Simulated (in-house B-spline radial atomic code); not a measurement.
# Te⁷⁺: excited configurations, part 2 of 2

How much energy does it take to promote electrons of Te⁷⁺ to other shells? Each configuration is solved by itself and compared with the reference.

Calculated with an in-house B-spline radial atomic code; Dirac-Coulomb Hartree-Fock. How much energy does it take to promote electrons of Te⁷⁺ to other shells? Each configuration is solved by itself and compared with the reference.

## (6) Configuration [Ar] 3d9 4s2 4p6 4d9 5d1

The run's settings:

```ini
Z = 52
electrons = 45.0
configuration = [Ar] 3d9 4s2 4p6 4d9 5d1
hamiltonian = dirac
method = hf
spin_polarised = False
nucleus = fermi
rms_radius = 4.7423
mass_number = 130
atomic_mass = 129.906222745
speed_of_light = 137.035999084
```

From the record:

```text
{
  "status": "converged",
  "scf [iteration, energy, orbital gradient]": [
    [1, -6729.11950212, 1.23],
    [2, -6751.91574528, 1.45],
    [3, -6757.80520652, 0.36],
    [4, -6758.33677682, 0.128],
    [5, -6758.42002755, 0.0511],
    [6, -6758.42581087, 0.0121],
    [7, -6758.42653561, 0.00467],
    [8, -6758.42661184, 0.000403],
    [9, -6758.42661381, 0.000206],
    [10, -6758.42661411, 3.15e-05],
    [11, -6758.42661412, 6.55e-06],
    [12, -6758.42661412, 2.52e-06],
    [13, -6758.42661412, 4.98e-07]
  ],
  "energy [hartree]": {"total": -6758.42661412, "kinetic": 7149.92946265, "nuclear": -16213.6794173, "coulomb": 2471.07691118, "exact_exchange": -165.753570622},
  "breit [hartree]": {"gaunt": 5.627479, "retardation": -0.5783401, "frequency_dependence": -0.05303631},
  "qed [hartree]": {"self_energy": 3.838825, "uehling": -0.5159729, "wichmann_kroll": 0.01142735},
  "recoil [hartree]": 0.01937315,
  "total_with_corrections [hartree]": -6750.07685883,
  "orbitals [hartree, bohr; first row names the columns]": [
    ["name", "occ", "eps", "<r>"],
    ["1s1/2", 2.0, -1181.5929, 0.027806],
    ["2s1/2", 2.0, -189.51049, 0.1192],
    ["2p1/2", 2.0, -177.42325, 0.10085],
    ["2p3/2", 4.0, -167.28964, 0.10638],
    ["3s1/2", 2.0, -43.141034, 0.3182],
    ["3p1/2", 2.0, -38.12968, 0.3088],
    ["3p3/2", 4.0, -36.157038, 0.31964],
    ["3d3/2", 3.6, -26.556887, 0.28331],
    ["3d5/2", 5.4, -26.158191, 0.28687],
    ["4s1/2", 2.0, -11.253862, 0.74623],
    ["4p1/2", 2.0, -9.407259, 0.77497],
    ["4p3/2", 4.0, -9.0037119, 0.7982],
    ["4d3/2", 3.6, -7.0605714, 0.88415],
    ["4d5/2", 5.4, -6.9833751, 0.89296],
    ["5d3/2", 0.4, -2.4045777, 2.2183],
    ["5d5/2", 0.6, -2.3928557, 2.2309]
  ],
  "sum_r [bohr^k]": {"-1": 311.8053, "1": 22.4888, "2": 21.04885},
  "energy_minus_base [hartree]": 22.8889545,
  "energy_minus_base_with_corrections [hartree]": 22.8775534
}
```

Run time: 1 s. Hardware: 1 thread, shared host.

## (7) Run with [Ar] 3d9 4s2 4p6 4d9 6g1

Settings: those of step 6 with these lines changed.

```diff
@@ -2,3 +2,3 @@
 electrons = 45.0
-configuration = [Ar] 3d9 4s2 4p6 4d9 5d1
+configuration = [Ar] 3d9 4s2 4p6 4d9 6g1
 hamiltonian = dirac
```

From the record:

```text
{
  "status": "converged",
  "scf [iteration, energy, orbital gradient]": [
    [1, -6727.17868445, 1.24],
    [2, -6751.5351127, 1.36],
    [3, -6756.38365778, 0.369],
    [4, -6756.84558395, 0.132],
    [5, -6756.91984771, 0.0478],
    [6, -6756.92488051, 0.0102],
    [7, -6756.92541067, 0.00346],
    [8, -6756.92545836, 0.000311],
    [9, -6756.92545968, 8.57e-05],
    [10, -6756.92545979, 1.53e-05],
    [11, -6756.9254598, 4.25e-06],
    [12, -6756.9254598, 9.9e-07],
    [13, -6756.9254598, 3.31e-07]
  ],
  "energy [hartree]": {"total": -6756.9254598, "kinetic": 7148.43870567, "nuclear": -16198.388895, "coulomb": 2458.71191153, "exact_exchange": -165.687181948},
  "breit [hartree]": {"gaunt": 5.627164, "retardation": -0.5782723, "frequency_dependence": -0.05304165},
  "qed [hartree]": {"self_energy": 3.838894, "uehling": -0.5159804, "wichmann_kroll": 0.01142752},
  "recoil [hartree]": 0.01937028,
  "total_with_corrections [hartree]": -6748.57589848,
  "orbitals [hartree, bohr; first row names the columns]": [
    ["name", "occ", "eps", "<r>"],
    ["1s1/2", 2.0, -1181.8883, 0.027806],
    ["2s1/2", 2.0, -189.80571, 0.1192],
    ["2p1/2", 2.0, -177.71875, 0.10085],
    ["2p3/2", 4.0, -167.58502, 0.10638],
    ["3s1/2", 2.0, -43.427588, 0.31817],
    ["3p1/2", 2.0, -38.416549, 0.30876],
    ["3p3/2", 4.0, -36.443449, 0.3196],
    ["3d3/2", 3.6, -26.837289, 0.2832],
    ["3d5/2", 5.4, -26.438312, 0.28676],
    ["4s1/2", 2.0, -11.521511, 0.74564],
    ["4p1/2", 2.0, -9.6732187, 0.77417],
    ["4p3/2", 4.0, -9.2687449, 0.79729],
    ["4d3/2", 3.6, -7.3278002, 0.88225],
    ["4d5/2", 5.4, -7.2503753, 0.89097],
    ["6g7/2", 0.44444, -0.89546267, 5.4215],
    ["6g9/2", 0.55556, -0.89550894, 5.421]
  ],
  "sum_r [bohr^k]": {"-1": 311.5112, "1": 25.65883, "2": 48.67798},
  "energy_minus_base [hartree]": 24.3901088,
  "energy_minus_base_with_corrections [hartree]": 24.3785138
}
```

Run time: 1.3 s. Hardware: 1 thread, shared host.

## (8) [Kr] 4d8 8p1

Settings: those of step 7 with these lines changed.

```diff
@@ -2,3 +2,3 @@
 electrons = 45.0
-configuration = [Ar] 3d9 4s2 4p6 4d9 6g1
+configuration = [Kr] 4d8 8p1
 hamiltonian = dirac
```

From the record:

```text
{
  "status": "converged",
  "scf [iteration, energy, orbital gradient]": [
    [1, -6753.57373193, 1.13],
    [2, -6773.28661327, 0.443],
    [3, -6776.4207517, 0.147],
    [4, -6776.73854796, 0.0492],
    [5, -6776.77043305, 0.0158],
    [6, -6776.77521855, 0.0016],
    [7, -6776.77524248, 6.18e-05],
    [8, -6776.77524251, 4.94e-06],
    [9, -6776.77524251, 4.97e-07]
  ],
  "energy [hartree]": {"total": -6776.77524251, "kinetic": 7167.78128884, "nuclear": -16269.6957454, "coulomb": 2493.69640578, "exact_exchange": -168.557191732},
  "breit [hartree]": {"gaunt": 5.642156, "retardation": -0.5795738, "frequency_dependence": -0.05291262},
  "qed [hartree]": {"self_energy": 3.836538, "uehling": -0.5157219, "wichmann_kroll": 0.01142178},
  "recoil [hartree]": 0.01935858,
  "total_with_corrections [hartree]": -6768.41397684,
  "orbitals [hartree, bohr; first row names the columns]": [
    ["name", "occ", "eps", "<r>"],
    ["1s1/2", 2.0, -1180.4722, 0.027805],
    ["2s1/2", 2.0, -188.38773, 0.11926],
    ["2p1/2", 2.0, -176.29382, 0.10091],
    ["2p3/2", 4.0, -166.16458, 0.10644],
    ["3s1/2", 2.0, -42.574921, 0.32],
    ["3p1/2", 2.0, -37.565414, 0.31088],
    ["3p3/2", 4.0, -35.621759, 0.3219],
    ["3d3/2", 4.0, -26.887273, 0.29363],
    ["3d5/2", 6.0, -26.486756, 0.29717],
    ["4s1/2", 2.0, -11.314145, 0.75551],
    ["4p1/2", 2.0, -9.4712901, 0.7864],
    ["4p3/2", 4.0, -9.0826292, 0.80993],
    ["4d3/2", 3.2, -6.1274648, 0.89643],
    ["4d5/2", 4.8, -6.0640842, 0.90541],
    ["8p1/2", 0.33333, -0.82190281, 7.2191],
    ["8p3/2", 0.66667, -0.81289013, 7.3003]
  ],
  "sum_r [bohr^k]": {"-1": 312.8825, "1": 27.23985, "2": 74.18798},
  "energy_minus_base [hartree]": 4.54032607,
  "energy_minus_base_with_corrections [hartree]": 4.54043542
}
```

It took 0.82 s on 1 thread, shared host.

## (9) [Ar] 3d10 4s2 4p5 4d9 8p1

Settings: those of step 8 with these lines changed.

```diff
@@ -2,3 +2,3 @@
 electrons = 45.0
-configuration = [Kr] 4d8 8p1
+configuration = [Ar] 3d10 4s2 4p5 4d9 8p1
 hamiltonian = dirac
```

From the record:

```text
{
  "status": "converged",
  "scf [iteration, energy, orbital gradient]": [
    [1, -6749.47137417, 1.15],
    [2, -6769.93035056, 0.495],
    [3, -6773.29431568, 0.157],
    [4, -6773.63250412, 0.053],
    [5, -6773.66629703, 0.0172],
    [6, -6773.67134918, 0.00203],
    [7, -6773.67138814, 7.55e-05],
    [8, -6773.67138819, 5.22e-06],
    [9, -6773.67138819, 5.08e-07]
  ],
  "energy [hartree]": {"total": -6773.67138819, "kinetic": 7164.26302062, "nuclear": -16260.1090461, "coulomb": 2490.06691616, "exact_exchange": -167.892278857},
  "breit [hartree]": {"gaunt": 5.633521, "retardation": -0.578212, "frequency_dependence": -0.05268748},
  "qed [hartree]": {"self_energy": 3.836164, "uehling": -0.5157282, "wichmann_kroll": 0.01142182},
  "recoil [hartree]": 0.01935704,
  "total_with_corrections [hartree]": -6765.31755247,
  "orbitals [hartree, bohr; first row names the columns]": [
    ["name", "occ", "eps", "<r>"],
    ["1s1/2", 2.0, -1180.6347, 0.027805],
    ["2s1/2", 2.0, -188.48412, 0.11925],
    ["2p1/2", 2.0, -176.39545, 0.10091],
    ["2p3/2", 4.0, -166.26406, 0.10644],
    ["3s1/2", 2.0, -42.654625, 0.31999],
    ["3p1/2", 2.0, -37.639938, 0.31124],
    ["3p3/2", 4.0, -35.696294, 0.32231],
    ["3d3/2", 4.0, -26.976877, 0.29353],
    ["3d5/2", 6.0, -26.576337, 0.29707],
    ["4s1/2", 2.0, -11.293409, 0.75478],
    ["4p1/2", 1.6667, -9.5410617, 0.78467],
    ["4p3/2", 3.3333, -9.1531245, 0.80796],
    ["4d3/2", 3.6, -6.1336192, 0.89497],
    ["4d5/2", 5.4, -6.0695528, 0.90384],
    ["8p1/2", 0.33333, -0.82248252, 7.214],
    ["8p3/2", 0.66667, -0.81344437, 7.2953]
  ],
  "sum_r [bohr^k]": {"-1": 312.6982, "1": 27.3113, "2": 74.26994},
  "energy_minus_base [hartree]": 7.6441804,
  "energy_minus_base_with_corrections [hartree]": 7.6368598
}
```

It took 0.88 s on 1 thread, shared host.

## (10) Energies above the reference

This closing draws on all 2 parts.

| net move | configuration | energy above the reference (eV) | with Breit, QED, recoil (eV) | largest <r> (bohr) |
| --- | --- | --- | --- | --- |
| 4d → 6p | [Kr] 4d8 6p1 | 97.237 | 97.253 | 3.32 |
| 4d → 8p | [Kr] 4d8 8p1 | 123.55 | 123.55 | 7.30 |
| 4d → 8g | [Kr] 4d8 8g1 | 132.04 | 132.03 | 10.6 |
| 4p → 8p | [Ar] 3d10 4s2 4p5 4d9 8p1 | 208.01 | 207.81 | 7.30 |
| 3d → 5d | [Ar] 3d9 4s2 4p6 4d9 5d1 | 622.84 | 622.53 | 2.23 |
| 3d → 6s | [Ar] 3d9 4s2 4p6 4d9 6s1 | 633.01 | 632.73 | 3.02 |
| 3d → 6g | [Ar] 3d9 4s2 4p6 4d9 6g1 | 663.69 | 663.37 | 5.42 |
| 3d → 8g | [Ar] 3d9 4s2 4p6 4d9 8g1 | 674.34 | 674.03 | 10.6 |

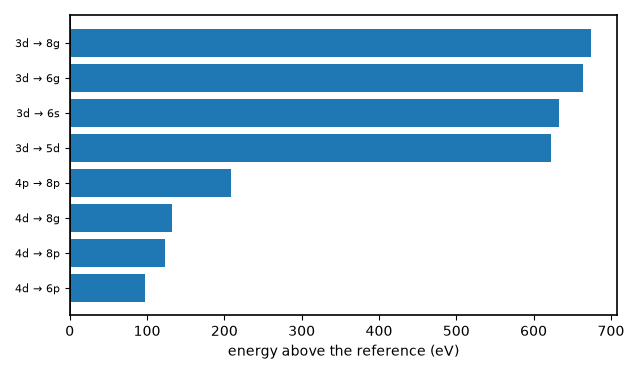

The configurations in order of energy, labelled by the net move of electrons.

Quantum defects of the promoted electron, δ = n − ζ/√(−2ε) with ζ = 8 and ε its orbital energy in hartree:

| promotion | δ |
| --- | --- |
| 4d → 6p | 1.764 |
| 4d → 8p | 1.737 |
| 4d → 8g | 0.032 |
| 4p → 8p | 1.740 |
| 3d → 5d | 1.347 |
| 3d → 6s | 2.023 |
| 3d → 6g | 0.022 |
| 3d → 8g | 0.031 |

**Reading.** The lowest of them is 4d → 6p at 97.237 eV and the highest 3d → 8g at 674.34 eV. 5 of them lie more than 2 % above the ionisation threshold that Koopmans' theorem gives (146.67 eV), where such states can decay by emitting an electron. Of those tabulated, the defect is largest for 6s (2.02) and least for 6g (0.02): low angular momentum penetrates the core, high angular momentum stays outside it. Two partly filled shells share a symmetry and can mix in the average, which may lower the energy, for: 4p → 8p; 3d → 5d; 3d → 6s; 3d → 6g; 3d → 8g. These are averages over configurations, without correlation, not spectroscopic levels.
